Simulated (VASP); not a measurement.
# Run report: CoSi, geometry relaxation (part 1 of 4)

CoSi (P2₁3, 8 atoms in the cell), computed with Kohn-Sham DFT of a periodic cell, PBE, VASP PAW PBE potentials, recommended, spin-polarised (VASP 6.6.1).

The structure derives from an entry of the Crystallography Open Database.

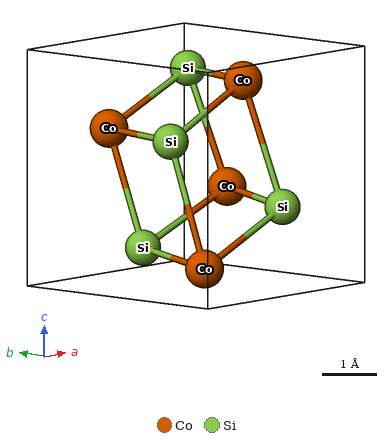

*The structure as given in the input (ball-and-stick view of the cell of the calculation, seen at an oblique angle).*

Near neighbours in the crystal (not all of them lie inside the picture): Co has 7 Si at 2.28 to 2.47 Å; Si has 7 Co at 2.28 to 2.47 Å.

## Results in brief

| quantity | value |
| --- | --- |
| outcome | converged |
| space group (tolerance 0.01 Å) | P2₁3 (198) |
| electrons treated | 52 |
| free energy | −54.7471 eV |
| Fermi energy | 12.106 eV |
| gap on the k-point mesh | none (metallic) |
| net moment of the cell | 0.00 μB |
| pressure | 0.01 GPa |
| final volume | 86.91 Å³ |
| largest force (length of the vector) at the end | 0.008 eV/Å |
| final cell | a = 4.430 Å, b = 4.430 Å, c = 4.430 Å, α = 90.00°, β = 90.00°, γ = 90.00° |
| hardware | 4 threads of Intel Xeon @ 2.90GHz (Ice Lake), 64 GiB of memory available, shared host |
| wall time | 12 min (CPU time 50 min) |
| peak memory | 0.57 GiB |

## INCAR
```
SYSTEM = CoSi
  PREC = Accurate
  ENCUT = 600
  EDIFF = 1E-6
  ISMEAR = 1
  SIGMA = 0.1
  LREAL = .FALSE.
  LASPH = .TRUE.
  NELM = 150
  ALGO = Normal
  ISIF = 3
  LWAVE = .FALSE.
  LCHARG = .FALSE.
  ISPIN = 2
  MAGMOM = 1.5 1.5 1.5 -1.5 0 0 0 0
  LORBIT = 11
  LMAXMIX = 4
  GGA = PE
  IBRION = 2
  NSW = 90
  EDIFFG = -0.01
  AMIX = 0.2
  BMIX = 1E-4
  AMIX_MAG = 0.8
  BMIX_MAG = 1E-4
  KPAR = 4
```

## KPOINTS
```
Automatic mesh
0
G
  8 8 8
  0 0 0
```

## POSCAR
```
CoSi
1.0
    4.4380000000      0.0000000000      0.0000000000
    0.0000000000      4.4380000000      0.0000000000
    0.0000000000      0.0000000000      4.4380000000
Co Si
4 4
Direct
    0.1400000000      0.1400000000      0.1400000000
    0.3600000000      0.8600000000      0.6400000000
    0.6400000000      0.3600000000      0.8600000000
    0.8600000000      0.6400000000      0.3600000000
    0.8430000000      0.8430000000      0.8430000000
    0.6570000000      0.1570000000      0.3430000000
    0.3430000000      0.6570000000      0.1570000000
    0.1570000000      0.3430000000      0.6570000000
```

Command:
```bash
cat potpaw_PBE.64/Co/POTCAR potpaw_PBE.64/Si/POTCAR > POTCAR
mpirun -np 4 vasp_std > vasp.out
```

## OSZICAR
```
N       E                     dE             d eps       ncg     rms          rms(c)
DAV:   1     0.375534287919E+03    0.37553E+03   -0.24335E+04 11880   0.200E+03
DAV:   2    -0.269855941352E+02   -0.40252E+03   -0.38968E+03 11880   0.408E+02
DAV:   3    -0.583777835512E+02   -0.31392E+02   -0.30256E+02 13076   0.136E+02
DAV:   4    -0.598889303255E+02   -0.15111E+01   -0.14898E+01 15805   0.267E+01
DAV:   5    -0.599432136224E+02   -0.54283E-01   -0.54218E-01 16181   0.486E+00    0.288E+01
DAV:   6    -0.556816129082E+02    0.42616E+01   -0.51315E+01 18043   0.814E+01    0.125E+01
DAV:   7    -0.549267736190E+02    0.75484E+00   -0.56765E+00 18039   0.336E+01    0.988E+00
DAV:   8    -0.551382785220E+02   -0.21150E+00   -0.27657E+00 18438   0.268E+01    0.929E+00
DAV:   9    -0.547261245284E+02    0.41215E+00   -0.14913E+00 18735   0.221E+01    0.302E+00
DAV:  10    -0.547270260580E+02   -0.90153E-03   -0.18165E-01 15165   0.420E+00    0.132E+00
DAV:  11    -0.547259478625E+02    0.10782E-02   -0.11951E-02 17112   0.118E+00    0.679E-01
DAV:  12    -0.547247482764E+02    0.11996E-02   -0.49781E-03 16116   0.958E-01    0.335E-01
DAV:  13    -0.547245086413E+02    0.23964E-03   -0.26300E-03 17736   0.555E-01    0.141E-01
DAV:  14    -0.547245928782E+02   -0.84237E-04   -0.52245E-04 15282   0.271E-01    0.679E-02
DAV:  15    -0.547245788122E+02    0.14066E-04   -0.13765E-04 17983   0.170E-01    0.279E-02
DAV:  16    -0.547245741074E+02    0.47048E-05   -0.25161E-05 15731   0.615E-02    0.121E-02
DAV:  17    -0.547245733776E+02    0.72984E-06   -0.38520E-06  9823   0.209E-02
   1 F= -.54724573E+02 E0= -.54725661E+02  d E =-.547246E+02  mag=     0.0001
       N       E                     dE             d eps       ncg     rms          rms(c)
DAV:   1    -0.547449485113E+02   -0.20374E-01   -0.28812E+00 12027   0.992E+00    0.100E+00
DAV:   2    -0.547392984201E+02    0.56501E-02   -0.12136E-01 17909   0.353E+00    0.259E-01
DAV:   3    -0.547382672638E+02    0.10312E-02   -0.67980E-03 17943   0.978E-01    0.246E-01
DAV:   4    -0.547371719806E+02    0.10953E-02   -0.21575E-03 17565   0.549E-01    0.126E-01
DAV:   5    -0.547371187618E+02    0.53219E-04   -0.14782E-03 18488   0.707E-01    0.110E-01
DAV:   6    -0.547370257867E+02    0.92975E-04   -0.33655E-04 18263   0.335E-01    0.375E-02
DAV:   7    -0.547370184728E+02    0.73139E-05   -0.80837E-05 13984   0.905E-02    0.169E-02
DAV:   8    -0.547370162330E+02    0.22398E-05   -0.14406E-05 15224   0.622E-02    0.630E-03
DAV:   9    -0.547370158384E+02    0.39461E-06   -0.11058E-06  6422   0.192E-02
   2 F= -.54737016E+02 E0= -.54738045E+02  d E =-.124425E-01  mag=     0.0000
       N       E                     dE             d eps       ncg     rms          rms(c)
DAV:   1    -0.547626555479E+02   -0.25639E-01   -0.70990E+00 12019   0.154E+01    0.159E+00
DAV:   2    -0.547481427316E+02    0.14513E-01   -0.29937E-01 17788   0.551E+00    0.397E-01
DAV:   3    -0.547457734598E+02    0.23693E-02   -0.16518E-02 17859   0.151E+00    0.381E-01
DAV:   4    -0.547428640488E+02    0.29094E-02   -0.50288E-03 15828   0.625E-01    0.898E-02
DAV:   5    -0.547427654780E+02    0.98571E-04   -0.51957E-04 18059   0.304E-01    0.665E-02
DAV:   6    -0.547427580742E+02    0.74038E-05   -0.64919E-05 16995   0.141E-01    0.589E-02
DAV:   7    -0.547427363088E+02    0.21765E-04   -0.37900E-05 15944   0.532E-02    0.265E-02
DAV:   8    -0.547427343130E+02    0.19959E-05   -0.28250E-05 12357   0.674E-02    0.820E-03
DAV:   9    -0.547427337805E+02    0.53245E-06   -0.13560E-06  6387   0.162E-02
   3 F= -.54742734E+02 E0= -.54743666E+02  d E =-.181604E-01  mag=    -0.0000
       N       E                     dE             d eps       ncg     rms          rms(c)
DAV:   1    -0.547687172771E+02   -0.25983E-01   -0.24485E+00 13501   0.111E+01    0.145E+00
DAV:   2    -0.547509244436E+02    0.17793E-01   -0.17746E-01 17726   0.514E+00    0.356E-01
DAV:   3    -0.547481258378E+02    0.27986E-02   -0.13591E-02 18211   0.145E+00    0.341E-01
DAV:   4    -0.547459230470E+02    0.22028E-02   -0.38661E-03 13198   0.379E-01    0.558E-02
DAV:   5    -0.547459435916E+02   -0.20545E-04   -0.44928E-04 17820   0.354E-01    0.837E-02
DAV:   6    -0.547459011059E+02    0.42486E-04   -0.17007E-04 17879   0.249E-01    0.443E-02
DAV:   7    -0.547458645911E+02    0.36515E-04   -0.51752E-05 12877   0.665E-02    0.170E-02
DAV:   8    -0.547458627615E+02    0.18295E-05   -0.71520E-06 15257   0.284E-02    0.797E-03
DAV:   9    -0.547458632809E+02   -0.51937E-06   -0.15014E-06  6639   0.184E-02
   4 F= -.54745863E+02 E0= -.54746795E+02  d E =-.312950E-02  mag=     0.0000
       N       E                     dE             d eps       ncg     rms          rms(c)
DAV:   1    -0.547471756122E+02   -0.13129E-02   -0.11299E-01 13513   0.234E+00    0.316E-01
DAV:   2    -0.547463488407E+02    0.82677E-03   -0.83910E-03 17860   0.110E+00    0.759E-02
DAV:   3    -0.547462203712E+02    0.12847E-03   -0.62407E-04 17957   0.312E-01    0.734E-02
DAV:   4    -0.547461416701E+02    0.78701E-04   -0.20177E-04 17248   0.175E-01    0.472E-02
DAV:   5    -0.547461265267E+02    0.15143E-04   -0.10528E-04 18442   0.190E-01    0.155E-02
DAV:   6    -0.547461247621E+02    0.17645E-05   -0.63147E-06 13090   0.412E-02    0.966E-03
DAV:   7    -0.547461243582E+02    0.40393E-06   -0.80114E-06 12277   0.277E-02
   5 F= -.54746124E+02 E0= -.54747056E+02  d E =-.339058E-02  mag=     0.0000
       N       E                     dE             d eps       ncg     rms          rms(c)
DAV:   1    -0.547461333810E+02   -0.86188E-05   -0.15348E-03 13526   0.269E-01    0.362E-02
DAV:   2    -0.547461229166E+02    0.10464E-04   -0.11279E-04 18013   0.128E-01    0.869E-03
DAV:   3    -0.547461213787E+02    0.15378E-05   -0.90942E-06 15070   0.420E-02    0.936E-03
DAV:   4    -0.547461211166E+02    0.26210E-06   -0.18562E-06  6322   0.269E-02
   6 F= -.54746121E+02 E0= -.54747053E+02  d E =-.338734E-02  mag=    -0.0000
       N       E                     dE             d eps       ncg     rms          rms(c)
DAV:   1    -0.547472154236E+02   -0.10940E-02   -0.74867E-02 12174   0.176E+00    0.203E-01
DAV:   2    -0.547469006466E+02    0.31478E-03   -0.42690E-03 18134   0.745E-01    0.522E-02
DAV:   3    -0.547468490311E+02    0.51615E-04   -0.30766E-04 18166   0.215E-01    0.482E-02
DAV:   4    -0.547468254825E+02    0.23549E-04   -0.75307E-05 18816   0.144E-01    0.446E-02
DAV:   5    -0.547467985911E+02    0.26891E-04   -0.81166E-05 18624   0.140E-01    0.105E-02
DAV:   6    -0.547467980301E+02    0.56108E-06   -0.41733E-06 10674   0.277E-02
   7 F= -.54746798E+02 E0= -.54747744E+02  d E =-.676913E-03  mag=    -0.0000
       N       E                     dE             d eps       ncg     rms          rms(c)
DAV:   1    -0.547471783390E+02   -0.37975E-03   -0.30123E-02 12175   0.112E+00    0.132E-01
DAV:   2    -0.547470421378E+02    0.13620E-03   -0.17782E-03 18067   0.484E-01    0.340E-02
DAV:   3    -0.547470195298E+02    0.22608E-04   -0.12987E-04 18228   0.139E-01    0.313E-02
DAV:   4    -0.547469998481E+02    0.19682E-04   -0.38224E-05 17201   0.719E-02    0.181E-02
DAV:   5    -0.547469976134E+02    0.22346E-05   -0.23911E-05 17301   0.897E-02    0.111E-02
DAV:   6    -0.547469966981E+02    0.91533E-06   -0.25899E-06  6371   0.332E-02
   8 F= -.54746997E+02 E0= -.54747952E+02  d E =-.875581E-03  mag=    -0.0000
       N       E                     dE             d eps       ncg     rms          rms(c)
DAV:   1    -0.547475544183E+02   -0.55680E-03   -0.12021E-01 12164   0.223E+00    0.259E-01
DAV:   2    -0.547470361266E+02    0.51829E-03   -0.69601E-03 18080   0.955E-01    0.672E-02
DAV:   3    -0.547469522847E+02    0.83842E-04   -0.52180E-04 18322   0.289E-01    0.637E-02
DAV:   4    -0.547469329146E+02    0.19370E-04   -0.91618E-05 18646   0.171E-01    0.582E-02
DAV:   5    -0.547468690177E+02    0.63897E-04   -0.12434E-04 16095   0.123E-01    0.114E-02
DAV:   6    -0.547468684737E+02    0.54403E-06   -0.67629E-06 13760   0.279E-02
   9 F= -.54746868E+02 E0= -.54747842E+02  d E =-.747357E-03  mag=    -0.0000
       N       E                     dE             d eps       ncg     rms          rms(c)
DAV:   1    -0.547473903771E+02   -0.52136E-03   -0.67038E-02 12138   0.165E+00    0.191E-01
DAV:   2    -0.547471200029E+02    0.27037E-03   -0.38077E-03 18070   0.698E-01    0.487E-02
DAV:   3    -0.547470758673E+02    0.44136E-04   -0.26977E-04 18142   0.201E-01    0.448E-02
DAV:   4    -0.547470538889E+02    0.21978E-04   -0.70511E-05 18655   0.131E-01    0.388E-02
DAV:   5    -0.547470395406E+02    0.14348E-04   -0.68620E-05 18898   0.138E-01    0.111E-02
DAV:   6    -0.547470384536E+02    0.10869E-05   -0.35586E-06  8976   0.315E-02    0.638E-03
DAV:   7    -0.547470385744E+02   -0.12079E-06   -0.51790E-06 11023   0.206E-02
  10 F= -.54747039E+02 E0= -.54747998E+02  d E =-.917458E-03  mag=    -0.0000
       N       E                     dE             d eps       ncg     rms          rms(c)
DAV:   1    -0.547478356106E+02   -0.79716E-03   -0.14995E-02 13521   0.136E+00    0.250E-01
DAV:   2    -0.547471976047E+02    0.63801E-03   -0.49324E-03 15729   0.926E-01    0.585E-02
DAV:   3    -0.547471022921E+02    0.95313E-04   -0.40475E-04 16310   0.266E-01    0.490E-02
DAV:   4    -0.547470646959E+02    0.37596E-04   -0.11466E-04 16667   0.101E-01    0.310E-02
DAV:   5    -0.547470589301E+02    0.57659E-05   -0.36739E-05 17624   0.112E-01    0.152E-02
DAV:   6    -0.547470560512E+02    0.28788E-05   -0.88754E-06 16201   0.388E-02    0.773E-03
DAV:   7    -0.547470558756E+02    0.17563E-06   -0.10328E-06  6211   0.108E-02
  11 F= -.54747056E+02 E0= -.54748014E+02  d E =-.173012E-04  mag=    -0.0000
       N       E                     dE             d eps       ncg     rms          rms(c)
DAV:   1    -0.547472844769E+02   -0.22843E-03   -0.39835E-03 13574   0.702E-01    0.128E-01
DAV:   2    -0.547471159103E+02    0.16857E-03   -0.12855E-03 15577   0.473E-01    0.300E-02
DAV:   3    -0.547470906943E+02    0.25216E-04   -0.10494E-04 16171   0.136E-01    0.252E-02
DAV:   4    -0.547470811339E+02    0.95603E-05   -0.29785E-05 17965   0.785E-02    0.244E-02
DAV:   5    -0.547470756349E+02    0.54990E-05   -0.18037E-05 16844   0.751E-02    0.726E-03
DAV:   6    -0.547470749955E+02    0.63938E-06   -0.19310E-06  6346   0.183E-02
  12 F= -.54747075E+02 E0= -.54748034E+02  d E =-.364211E-04  mag=    -0.0000
```

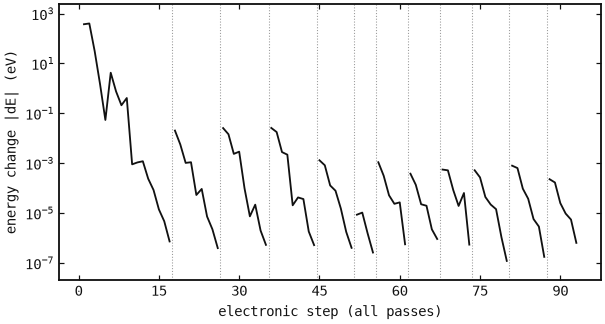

*Convergence of the self-consistent field: energy change |dE| against the electronic step. Each stretch between dotted lines is the SCF of one geometry step of a relaxation.*

The 12 ionic steps take 4 to 17 electronic steps each. The density is held fixed in the first few steps, and dE rises again when its update begins.

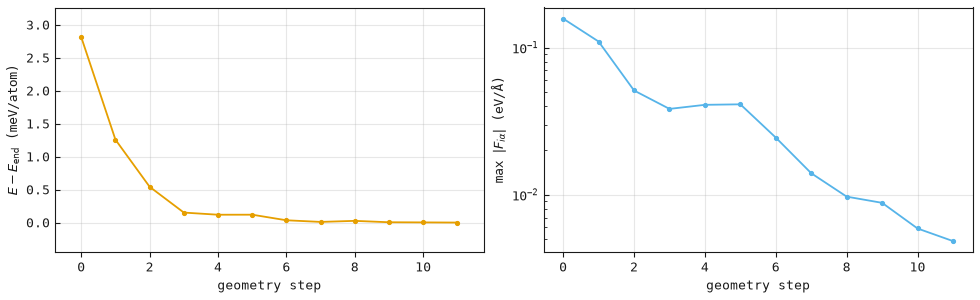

*Progress of the relaxation, step by step (steps are counted from 0).*

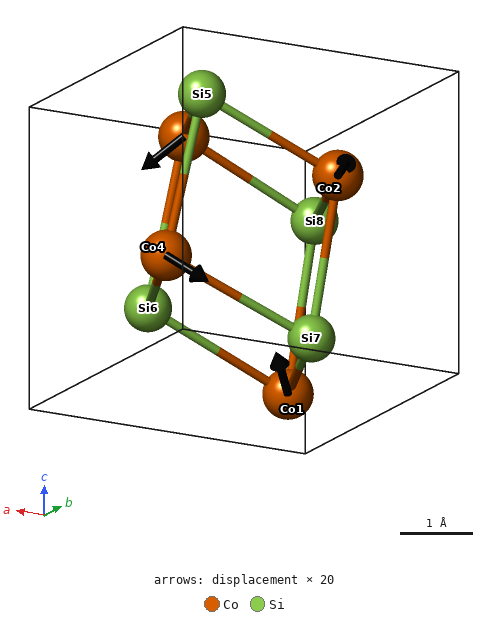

*The starting structure with the displacements as black arrows, magnified 20 times (ball-and-stick view of the cell of the calculation, seen at an oblique angle).*

The energy falls by 2.8 meV per atom in 11 geometry steps. Largest force component: 0.16 eV/Å at the start, 0.0048 eV/Å at the end. The largest moves relative to the cell, 0.038 Å, are those of Co1, Co2, Co3 and Co4. Largest moves by element: Co 0.038 Å, Si 0.001 Å. The volume changes by −0.6 %, with a = b = c 4.438 → 4.430 Å (−0.2 %). Among the contacts that change: Co1–Si6 2.466 → 2.432 Å, Co1–Si5 2.283 → 2.316 Å. The space group stays P2_13 (No. 198). (Atoms are counted from 1 in the order of the input.)

## Parts of OUTCAR
```
SYSTEM = CoSi
   PREC = Accurate
   ENCUT = 600
   EDIFF = 1E-6
   ISMEAR = 1
   LREAL = .FALSE.
   LASPH = .TRUE.
   NELM = 150
   ISIF = 3
   ISPIN = 2
   LORBIT = 11
   GGA = PE
   IBRION = 2
   NSW = 90
   EDIFFG = -0.01
   AMIX = 0.2
   AMIX_MAG = 0.8

 ion  position               nearest neighbor table
   1  0.140  0.140  0.140-   5 2.28   6 2.33   7 2.33   8 2.33   7 2.47   8 2.47   6 2.47   2 2.72
                             4 2.72   2 2.72   4 2.72   3 2.72   3 2.72
   2  0.360  0.860  0.640-   6 2.28   5 2.33   7 2.33   8 2.33   7 2.47   8 2.47   5 2.47   1 2.72
                             3 2.72   1 2.72   3 2.72   4 2.72   4 2.72
   3  0.640  0.360  0.860-   7 2.28   6 2.33   5 2.33   8 2.33   8 2.47   6 2.47   5 2.47   4 2.72
                             2 2.72   2 2.72   4 2.72   1 2.72   1 2.72
   4  0.860  0.640  0.360-   8 2.28   6 2.33   7 2.33   5 2.33   6 2.47   5 2.47   7 2.47   3 2.72
                             1 2.72   1 2.72   3 2.72   2 2.72   2 2.72
   5  0.843  0.843  0.843-   1 2.28   2 2.33   3 2.33   4 2.33   3 2.47   4 2.47   2 2.47   6 2.75
                             7 2.75   8 2.75   6 2.75   8 2.75   7 2.75
   6  0.657  0.157  0.343-   2 2.28   1 2.33   3 2.33   4 2.33   3 2.47   4 2.47   1 2.47   8 2.75
                             5 2.75   5 2.75   7 2.75   7 2.75   8 2.75
   7  0.343  0.657  0.157-   3 2.28   2 2.33   1 2.33   4 2.33   4 2.47   2 2.47   1 2.47   8 2.75
                             5 2.75   8 2.75   6 2.75   6 2.75   5 2.75
   8  0.157  0.343  0.657-   4 2.28   2 2.33   3 2.33   1 2.33   2 2.47   1 2.47   3 2.47   7 2.75
                             5 2.75   7 2.75   5 2.75   6 2.75   6 2.75

  LATTYP: Found a simple cubic cell.
 ALAT       =     4.4380000000

  Lattice vectors:

 A1 = (   4.4380000000,   0.0000000000,   0.0000000000)
 A2 = (   0.0000000000,   4.4380000000,   0.0000000000)
 A3 = (   0.0000000000,   0.0000000000,   4.4380000000)

Analysis of symmetry for initial positions (statically):
=====================================================================
 Subroutine PRICEL returns:
 Original cell was already a primitive cell.

 Routine SETGRP: Setting up the symmetry group for a
 simple cubic supercell.

 Subroutine GETGRP returns: Found 12 space group operations
 (whereof  3 operations were pure point group operations)
 out of a pool of 48 trial point group operations.

The static configuration has the point symmetry C_3 .
 The point group associated with its full space group is T   .

Analysis of symmetry for dynamics (positions and initial velocities):
=====================================================================
 Subroutine PRICEL returns:
 Original cell was already a primitive cell.

 Routine SETGRP: Setting up the symmetry group for a
 simple cubic supercell.
```
